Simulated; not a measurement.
**C8N: geometry relaxation (part 1 of 5)**

C8N (slab, 9 atoms in the cell), computed with DFT PBEsol, scalar-relativistic, plane waves, PAW, spin-polarised.

The structure derives from an entry of the Crystallography Open Database. The input holds or restrains some coordinates. Forces given for the steps count only the free coordinates. It belongs to a series of runs on one base structure; here: N put at a hollow C-C site. Figures and captions count atoms from 1; the log counts them from 0 in places.

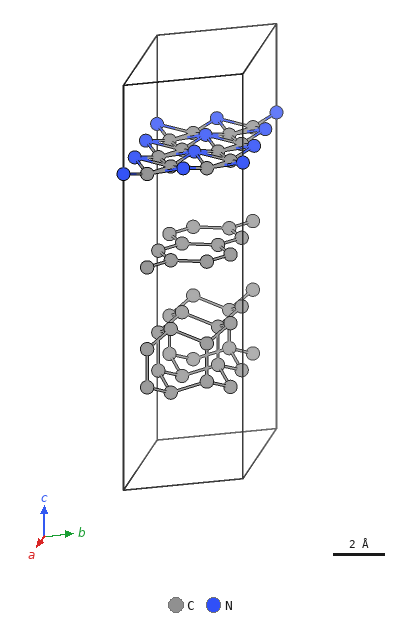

The starting structure (ball-and-stick view of the 3 × 2 repeat of the cell, with the vacuum cut short, seen slightly off an axis). An atom can appear more than once, as a periodic image.

Key numbers

| quantity | value |
| --- | --- |
| outcome | converged under the restraints of the input |
| electrons treated | 37 |
| free energy | −2342.4139 eV |
| work function, top face | 7.01 eV |
| work function, bottom face | 5.28 eV |
| Fermi energy | 1.013 eV |
| gap on the k-point mesh | none (metallic) |
| net moment of the cell | 1.22 μB |
| integrated absolute moment | 2.59 μB |
| final volume | 139.32 Å³ |
| work function (upper face) | 7.01 eV |
| largest force (length of the vector) at the end, held atoms and coordinates included | 5.618 eV/Å |
| hardware | 2 threads of Intel Xeon (Emerald Rapids), 192 GiB of memory available, shared host |
| wall time | 3.7 min (CPU time 7.1 min) |
| peak memory | 0.65 GiB |

Remarks

The electronic state found may not be the lowest one. Notes on the run: the exchange-correlation potential is rough where the density is thin.

The input
```yaml
crystal:
  lattice:
    - [2.4988149563, 0.0, 0.0]
    - [-1.2494074781, 2.1640372315, 0.0]
    - [0.0, 0.0, 25.763868273]
  atoms:
    - { symbol: C, position: [0.3333333333, 0.6666666667, 0.3299194015] }
    - { symbol: C, position: [0.6666666667, 0.3333333333, 0.3502041956] }
    - { symbol: C, position: [0.6666666667, 0.3333333333, 0.4106688376] }
    - { symbol: C, position: [0.3333333333, 0.6666666667, 0.4309536318] }
    - { symbol: C, position: [0.3333333333, 0.6666666667, 0.5397810781] }
    - { symbol: C, position: [0.6666666667, 0.3333333333, 0.540366199] }
    - { symbol: C, position: [0.6666666667, 0.3333333333, 0.6885465462] }
    - { symbol: C, position: [0.3333333333, 0.6666666667, 0.6885500108] }
    - { symbol: "N", position: [0.0, 0.0, 0.700194225], spin: 3.0 }
basis:
  ecutwfc: 420
kpoints:
  mp_grid: { grid: [12, 12, 1] }
hamiltonian:
  xc: pbesol
scf:
  occupations: { method: gaussian, width: 0.05 }
output:
  forces: true
  eigenvalues: true
  populations: true
  write_density: true
  write_potential: true
  elf: true
  volumetric_format: npy
magnetization:
  spin_polarized: true
relax:
  adjacent_minimum: "off"
  f_tol: 0.03
  max_steps: 70
  constraints: [{ sites: [0, 1, 2, 3] }]
efield:
  axis: 3
  dipole_correction: true
  ramp_width: 0.04
```

Run as:
```bash
dft run input.yaml --threads 2 --pin off --max-ram 5120MiB --backend cpu --events-out ev --progress --plain --runs-dir out
```

Log
```
Engine: dft, x86_64-unknown-linux-gnu
Pseudopotentials: kind: paw
Pseudopotential: C, paw, valence charge 4, recommended cutoff 420 eV (normal), C.paw
Pseudopotential: N, paw, valence charge 5, recommended cutoff 420 eV (normal), N.paw
Functional definition: PBEsol
  exchange = pbesol_x
  correlation = pbesol_c
Crystal: 9 atoms, lattice volume = 139.319 Å³
Basis set: ecut = 420 eV, 2697 PW (Γ), exchange–correlation on 36×36×360 points (8 copies of the dense FFT grid, shifted against one another)
Bands: 29, of which v1, the nominal top of the filled ones, is band 19 counted from 1 (18 counted from 0)
Symmetry: 6 space group operations
k-points: 19 of 144 (time reversal used)
Non-local potential: C, projectors of the file, l = 0: 2, l = 1: 2, l = 2: 1
Non-local potential: N, projectors of the file, l = 0: 2, l = 1: 2, l = 2: 1
PAW form: soft (Blöchl's): semilocal exchange-correlation on the pseudo side does not see the compensation charge
PAW frozen core: C, regenerated for the run's functional, and the local potential with it (the file was generated under x = pbe(κ = 0.804, μ = 0.2195149727645171), c = pbe(β = 0.06672455060314922))
PAW frozen core: N, regenerated for the run's functional, and the local potential with it (the file was generated under x = pbe(κ = 0.804, μ = 0.2195149727645171), c = pbe(β = 0.06672455060314922))
PAW one-centre angular grid: C, 110 points (default); XC on 64 Gauss nodes
PAW one-centre angular grid: N, 110 points (default); XC on 64 Gauss nodes
Starting moments: Σ|m| = 3 μB on 1 of 9 sites
Initial wavefunctions: pseudopotential atomic-orbital guess
Functional: x = pbesol(κ = 0.804, μ = 0.12345679012345678), c = pbesol(β = 0.046)
```
